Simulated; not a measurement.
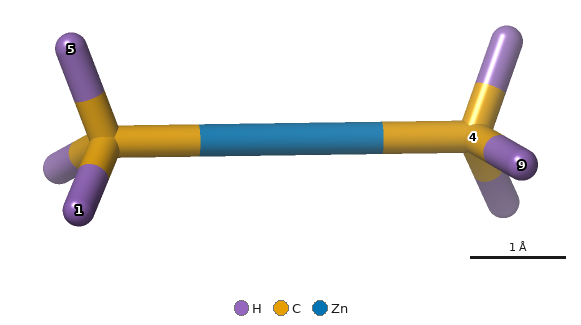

Figure 1. The input geometry (stick view, seen on its broad side; atoms are numbered from 1 in the order of the input). Sticks mark near contacts.

Run report: C2H6Zn, single-point calculation

- system: C2H6Zn
- method: RHF-CCSD(T), frozen core with 3s3p of Cu, Zn/def2-TZVPP

The geometry comes from this level: PBE0-D4/def2-TZVP.

## Input
```yaml
crystal:
  periodic: [false, false, false]
  atoms:
    - {symbol: H, position_ang: [0.719473, 0.790935, -0.743225]}
    - {symbol: C, position_ang: [0.418640, -0.260228, -0.742389]}
    - {symbol: Zn, position_ang: [-0.717842, -0.662131, 0.780824]}
    - {symbol: C, position_ang: [-1.854281, -1.063495, 2.304212]}
    - {symbol: H, position_ang: [1.327918, -0.867204, -0.727051]}
    - {symbol: H, position_ang: [-0.099373, -0.459491, -1.684409]}
    - {symbol: H, position_ang: [-1.701184, -2.088972, 2.651170]}
    - {symbol: H, position_ang: [-2.911316, -0.952628, 2.047651]}
    - {symbol: H, position_ang: [-1.642378, -0.393093, 3.141543]}
basis:
  gaussian: {orbitals: def2-TZVPP}
correlation: {method: ccsd_t, frozen_orbitals: {C: 1, H: 0, Zn: 9}}
```

Hardware: 4 CPU threads, shared host.

Run as:
```bash
dft run in.yaml --threads 4 --pin off --events-out ev --progress --plain --max-ram 66560MiB --backend cuda --devices 0, --max-vram 37GiB
```

## What the program printed
```
Functional definition: HF
  name "HF"
  cite "Fock, Z. Phys. 61, 126 (1930) doi:10.1007/BF01340294"
  parent pbe
  exchange = exact_x
  correlation = 0
1275 factors; integrals over basis functions are off by at most 9.8e-4 eV
mean field evaluation 1: about -50529.4291 eV, gradient 3.6e1 eV
mean field evaluation 2: about -50529.6535 eV, gradient 3.6e1 eV
mean field evaluation 4: about -50532.6082 eV, gradient 7.0e0 eV
mean field evaluation 8: about -50532.6619 eV, gradient 3.2e-1 eV
mean field evaluation 16: about -50529.4289 eV, gradient 3.6e1 eV
mean field -50532.66226049 eV, -1857.0410858044 hartree, gradient 2.5e-6 eV, S^2 0.000000; 0 other end points of the search recorded, 0 dependent functions left out
11 core orbitals not correlated: weight in the atoms' cores, before any rotation towards them, 1.000 or more for the frozen orbitals, at most 0.000 for the correlated occupied ones
reference -50532.66226049 eV, -1857.0410858044 hartree; 13, 13 occupied and 186, 186 virtual orbitals, 1275 factors
second order -24.13429471 eV of doubles, -0.00000000 eV of singles
cycle   1  -22.78905416 eV  change     1.3e0 eV  update   1.2e-1
cycle   2  -23.45129773 eV  change   -6.6e-1 eV  update   5.0e-2
cycle   3  -23.60809731 eV  change   -1.6e-1 eV  update   1.9e-2
cycle   4  -23.58594332 eV  change    2.2e-2 eV  update   5.8e-3
cycle   5  -23.58042840 eV  change    5.5e-3 eV  update   2.2e-3
cycle   6  -23.58197633 eV  change   -1.5e-3 eV  update   7.7e-4
cycle   7  -23.58177175 eV  change    2.0e-4 eV  update   2.8e-4
cycle   8  -23.58147279 eV  change    3.0e-4 eV  update   7.5e-5
cycle   9  -23.58151586 eV  change   -4.3e-5 eV  update   2.3e-5
cycle  10  -23.58153674 eV  change   -2.1e-5 eV  update   6.8e-6
```

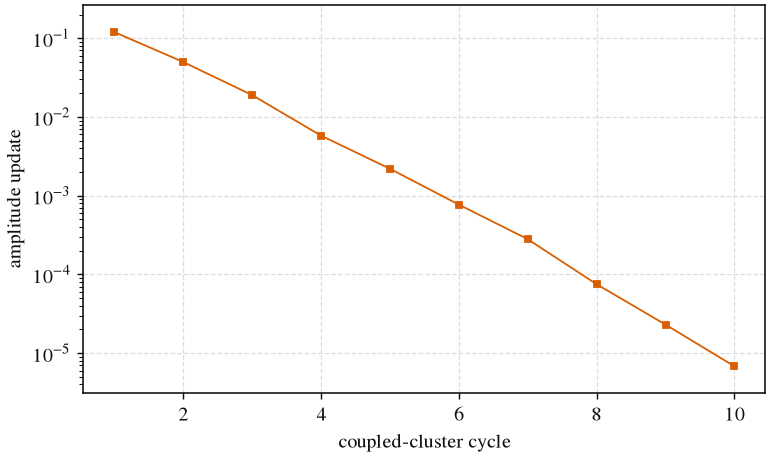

Figure 2. Convergence of the coupled-cluster equations: amplitude update against the coupled-cluster cycle. The residual falls at every step.

```
perturbative correction -0.81547979 eV, -0.0299683297 hartree
Total energy: -50557.05927702 eV, -1857.9376596250 hartree
```

## Results in brief

- outcome: converged
- total energy: −50557.0593 eV
- mean-field energy: −50532.6623 eV
- CCSD correlation: −23.5815 eV
- (T) correction: −0.8155 eV
- T1 diagnostic: 0.013
- SCF solution under orbital rotations: stable
- wall time: 9.6 s (CPU time 6.6 s)
- peak memory: 0.78 GiB

Hardware used: one NVIDIA H100 GPU, with 4 threads of AMD EPYC 7R13. The machine and GPU were shared with other jobs. The program was a development build.
